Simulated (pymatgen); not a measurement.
# Simulated X-ray powder pattern of K₂Se

K₂Se, cubic, space group Fm3̄m (No. 225), a = 7.676 Å. This is a computed pattern, not a measured one: kinematic X-ray intensities for Cu Kα radiation (1.5418 Å) from 10° to 95°, with the atoms at rest and neutral spherical atoms. Lines under 0.5 % of the strongest are left out. Each line is drawn as a peak 0.34° wide.

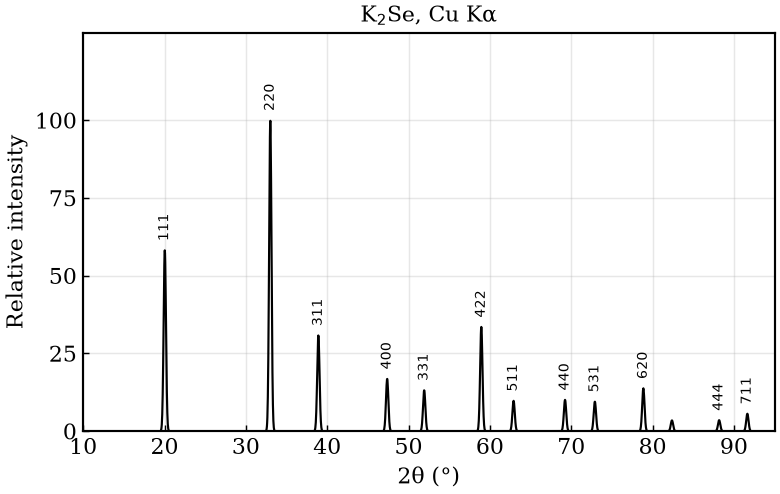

The strongest line is (220) at 2θ = 33.01°, which by Bragg's law belongs to a spacing of 2.714 Å. The next strongest, (111) at 20.04°, reaches 58 % of it. Mixed indices such as (100) or (110) don't occur, because the cell is face-centred. Four lines reach a fifth of the strongest: (111), (220), (311) and (422).

Run time: 1.4 s on 1 thread of Arm Neoverse V1, shared host (pymatgen, X-ray powder pattern, K2Se).
